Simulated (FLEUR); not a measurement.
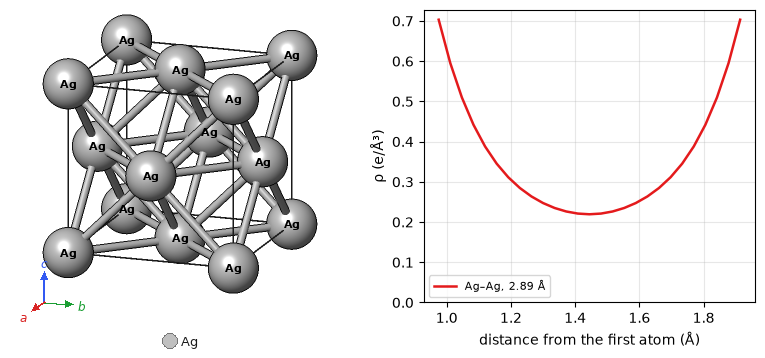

*Ag. Total electron density along straight lines between neighbouring atoms. The curves leave out the atomic cores. The structure is drawn too.*

Space group Fm-3m.

Level of theory: Kohn-Sham DFT of a periodic cell, LDA, all-electron in FLEUR MaX-R8.1 (later development tree).

Input file:

```
<?xml version="1.0" encoding="UTF-8" standalone="no"?>
<fleurInput fleurInputVersion="0.39">
   <comment>
      Ag                                                                                                  
   </comment>
   <calculationSetup>
      <cutoffs Kmax="3.8" Gmax="11.8" GmaxXC="11.8" numbands="0"/>
      <scfLoop itmax="60" minDistance="0.00001" maxIterBroyd="15" imix="Anderson" alpha="0.05" precondParam="0.0" spinf="2.0" sdNocoIR="T"/>
      <coreElectrons ctail="T" frcor="F" kcrel="0" coretail_lmax="0"/>
      <xcFunctional name="vwn" relativisticCorrections="F"/>
      <magnetism jspins="1"/>
      <soc l_soc="F" theta="0.0" phi="0.0" spav="F"/>
      <expertModes spex="0" secvar="F"/>
      <geometryOptimization l_f="F" forcealpha="1.0" forcemix="BFGS" epsdisp="0.00001" epsforce="0.00001"/>
      <ldaU l_linMix="F" mixParam="0.05" spinf="1.0"/>
   </calculationSetup>
   <cell>
      <bzIntegration valenceElectrons="19.0" mode="hist" fermiSmearingEnergy="0.00183747">
         <kPointListSelection listName="default-1"/>
         <!-- k-points included here -->
         <xi:include xmlns:xi="http://www.w3.org/2001/XInclude" href="kpts.xml"> </xi:include>
      </bzIntegration>
      <!-- symmetry operations included here -->
      <xi:include xmlns:xi="http://www.w3.org/2001/XInclude" href="sym.xml"> </xi:include>
      <bulkLattice scale="1.0">
         <bravaisMatrix>
            <row-1>    0.0000000000000000     3.8602380410266495     3.8602380410266495</row-1>
            <row-2>    3.8602380410266495     0.0000000000000000     3.8602380410266495</row-2>
            <row-3>    3.8602380410266495     3.8602380410266495     0.0000000000000000</row-3>
         </bravaisMatrix>
      </bulkLattice>
   </cell>
   <atomSpecies>
      <species name="Silver (Ag)" element="Ag" atomicNumber="47">
         <mtSphere radius="2.53" gridPoints="837" logIncrement="0.015"/>
         <atomicCutoffs lmax="10" lnonsphr="8"/>
         <electronConfig flipSpins="F">
            <coreConfig>(1s1/2) (2s1/2) (2p1/2) (2p3/2) (3s1/2) (3p1/2) (3p3/2) (3d3/2) (3d5/2)</coreConfig>
            <valenceConfig>(4s1/2) (4p1/2) (4p3/2) (5s1/2) (4d3/2) (4d5/2)</valenceConfig>
            <stateOccupation state="(5s1/2)" spinUp="0.500000" spinDown="0.500000"/>
         </electronConfig>
         <energyParameters s="5" p="5" d="4" f="4"/>
         <lo type="SCLO" l="0" n="4" eDeriv="0"/>
         <lo type="SCLO" l="1" n="4" eDeriv="0"/>
         <lo type="SCLO" l="1" n="4" eDeriv="1"/>
         <lo type="SCLO" l="2" n="4" eDeriv="2"/>
         <lo type="SCLO" l="3" n="4" eDeriv="2"/>
      </species>
   </atomSpecies>
   <atomGroups>
      <atomGroup species="Silver (Ag)">
         <relPos label="                   1">.0000000000 .0000000000 .0000000000</relPos>
         <force calculate="T" relaxXYZ="TTT"/>
      </atomGroup>
   </atomGroups>
   <output dos="F" band="F" slice="F">
      <checks vchk="F" cdinf="F"/>
      <bandDOS minEnergy="-.5*Htr" maxEnergy="0.5*Htr" sigma="0.015" storeEVData="T"/>
      <vacuumDOS vacdos="F" integ="F" star="F" nstars="0" locx1="0.0" locy1="0.0" locx2="0.0" locy2="0.0" nstm="0" tworkf="0.0"/>
      <unfoldingBand unfoldBand="F" supercellX="1" supercellY="1" supercellZ="1"/>
      <plotting iplot="0" polar="F">
         <plot TwoD="T" vec1="  1.0  0.0  0.0" vec2="  0.0  1.0  0.0" vec3="  0.0  0.0  1.0" zero="  0.0  0.0  0.0" file="plot"/>
      </plotting>
      <chargeDensitySlicing numkpt="0" minEigenval="0.0" maxEigenval="0.0" nnne="0" pallst="F"/>
      <specialOutput eonly="F"/>
      <moessbauerParams electricFieldGradient="T" isomerShift="T" coreHyperfine="T" valenceHyperfine="T"/>
      <magneticCircularDichroism mcd="F" energyLo="-10.0" energyUp="0.0"/>
   </output>
  <!-- We include the file relax.xml here to enable relaxations (see documentation) -->
  <xi:include xmlns:xi="http://www.w3.org/2001/XInclude" href="relax.xml"> <xi:fallback/> </xi:include>
</fleurInput>
```

Run with:

```sh
inpgen -f crystal.txt -profile fastHighL; fleur_MPI; fleur_MPI (bands)
```

Below, planes, directions and counts refer to the conventional cell (a = 4.09 Å, b = 4.09 Å, c = 4.09 Å, α = 90.00°, β = 90.00°, γ = 90.00°).

Q: What can be read from the curves?

A: Ag–Ag (2.89 Å): ρ at the midpoint is about 0.22 e/Å³.

Timing: the LDA band structure behind this took 9.7 s (wall time) on one thread of Intel Xeon Platinum 8223CL (Skylake/Cascade Lake). The host was shared, so the time is rough.
